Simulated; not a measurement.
# Which axis? Three views of Zr₂Ir

Zr₂Ir, tetragonal, space group I4/mcm (No. 140), with a = 6.461 Å and c = 5.650 Å. The picture shows the structure after relaxing cell and atoms with PBEsol.

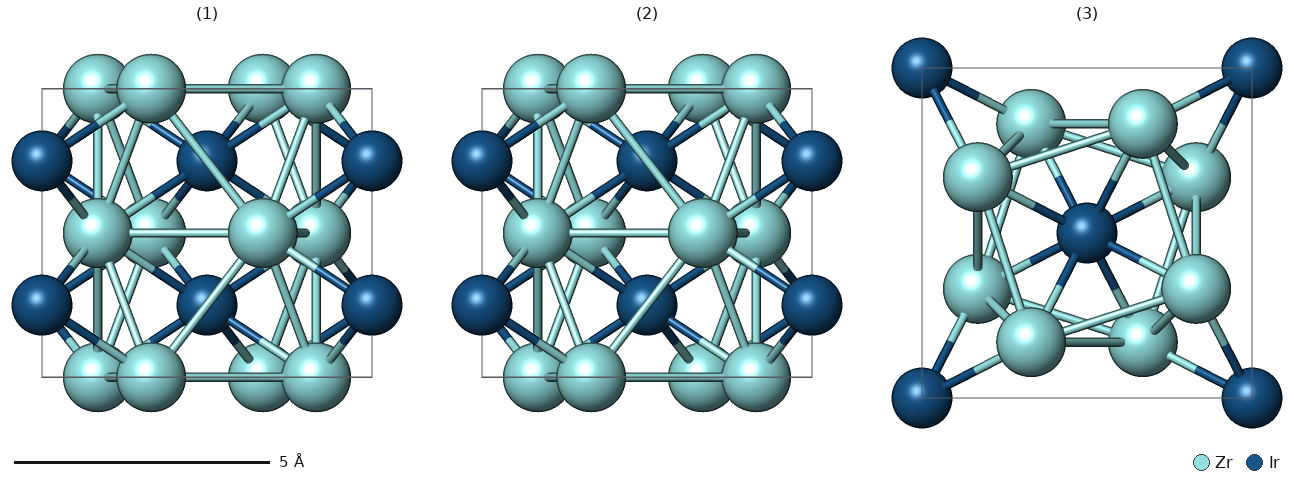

## Read from the plot

1. Which panel looks down c?

## Answers

1. Panel (3). Down c the outline of a tetragonal cell is a square, 6.46 Å on a side. The other two show rectangles of 6.46 by 5.65 Å.

Atoms that lie behind one another merge in such a view: the 22 balls drawn show at 18 places down a, 18 places down b and 13 places down c.

Measured cost: 5 s on 1 × NVIDIA GB200 with 16 threads of Arm Neoverse V2, shared host (cell relaxation, PBEsol, Zr2Ir, 6 atoms, k-mesh 8×8×8, cutoff 420 eV).
